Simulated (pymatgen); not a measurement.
# Reading strain from powder lines: H₂SeO₃

H₂SeO₃ in the triclinic space group P1; a = 4.698 Å, b = 5.042 Å, c = 5.828 Å, α = 102.4°, β = 91.5° and γ = 98.6° (computed by DFT). Kinematic patterns for X-rays of 0.4138 Å, computed for this cell and for copies with all axes scaled by +0.5 % and +1.0 %.

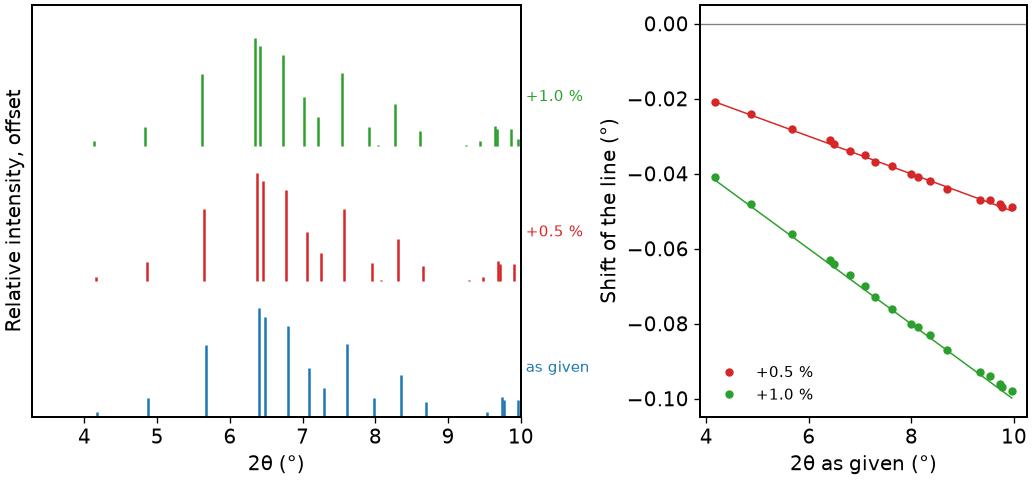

When every axis grows by 1.0 %, (001) at 4.17° moves by −0.04° and (11̄2) at 9.96° by −0.10°. Differentiating Bragg's law gives Δ(2θ) = −2 tan θ · Δd/d (the curves on the right), so the same strain shifts lines at high angles most. That's why lattice constants are best taken from them. The structure is taken as given: this run doesn't tell whether it is the form that the compound takes at room conditions.

What the underlying runs cost (pymatgen, X-ray powder pattern, H2SeO3): 3 runs, 1.4 to 1.5 s each, on 1 thread of Arm Neoverse V1, shared host.
